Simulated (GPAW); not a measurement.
# The O K edge of BaTiO₃ in polarised light

BaTiO₃, tetragonal, space group P4/mmm (No. 123), with a = 4.000 Å and c = 4.018 Å. The absorbing O atom has two Ti at 2.00 Å as nearest neighbours. The O K edge was computed with PBE in GPAW, from dipole transitions into the empty bands. One of the 10 atoms of the repeated cell carries a full core hole. The lines are broadened by a Gaussian of 0.9 eV full width that widens to 3.5 eV at 25 eV.

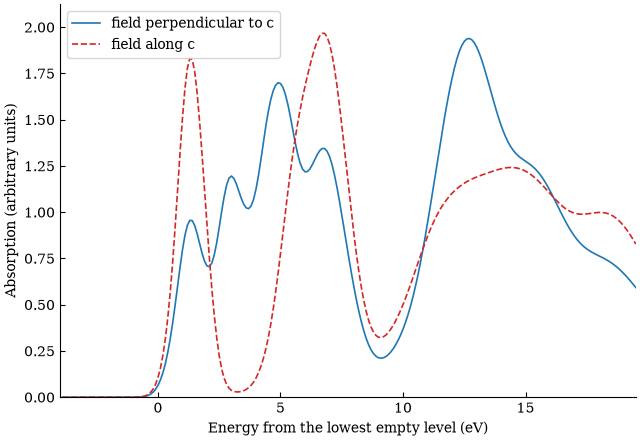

The highest maximum belongs to the field along c, at 6.7 eV; the curve for the field perpendicular to c peaks at 12.7 eV with 98 % of that height. Over the first 5 eV the field perpendicular to c meets 1.6 times the absorption of the field along c. At a K edge the field picks out the empty p states that point along it, so the difference shows how these are oriented. Only 5.7 Å part a hole from its images, so a larger cell could change the shape somewhat. The crystal has two inequivalent O sites; this is the curve of one of them, while a measurement adds them all.

Run times and hardware (GPAW, PBE, BaTiO3, cutoff 500 eV), all on 4 MPI ranks of Arm Neoverse V2, shared host:

| run | atoms | k-mesh | spectrum's k-mesh | empty bands | core hole | wall time |
| --- | --- | --- | --- | --- | --- | --- |
| SCF | 5 | 6×6×6 | – | – | – | 15 s |
| core-level spectrum | 10 | 5×5×5 | 6×6×6 | 90 | FCH | 3.4 min |
